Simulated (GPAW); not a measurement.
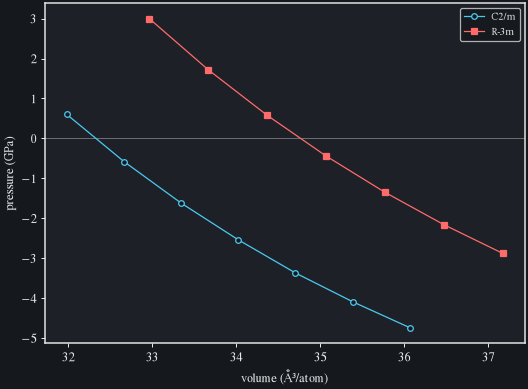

The figure shows the pressure against volume, with one curve for each structure, for Bi.

Method: PAW DFT in plane waves, on a grid or in atomic orbitals, no spin polarisation; energies at scaled volumes of the given cell, shape and fractions fixed, counted from the fit's minimum, third-order Birch-Murnaghan fit (GPAW 26.7.0). Level: PBEsol.

```csv
setting,value
occupations,Fermi–Dirac
smearing width,0.05 eV
potentials,PAW data sets made by gpaw setup for the functional
wave cutoff,600 eV
```

Settings that differ: C2/m: k mesh 6×6×9; R-3m: k mesh 7×7×7.

> Order the curves by fitted equilibrium volume, smallest first.

C2/m 32.335, R-3m 34.772 Å³/atom.

> Order the curves by fitted bulk modulus, smallest first.

R-3m 50.0, C2/m 55.6 GPa.

> For C2/m: read off the course of the pressure.

It falls from 0.60 GPa at volume 31.98 Å³/atom to −4.74 GPa at 36.07 Å³/atom, and changes sign near 32.33 Å³/atom.

> For R-3m: what does the pressure do across the range?

It falls from 3.00 GPa at volume 32.97 Å³/atom to −2.88 GPa at 37.17 Å³/atom, and changes sign near 34.77 Å³/atom.

Limits of the calculation: spin-orbit coupling left out, heavy elements; shape and atomic fractions are frozen while scaling, which makes layered, chain and framework solids too stiff.

Of two timed runs behind this (PBEsol equation of state; inputs of 2 atoms), the shorter took 56 s of wall time and the longer 4.5 min, on 1 to 4 threads or MPI ranks of AMD EPYC 9R45 (Zen 5) or Intel Xeon Platinum 8375C (Ice Lake). The hosts were shared with other jobs, which can slow a run.
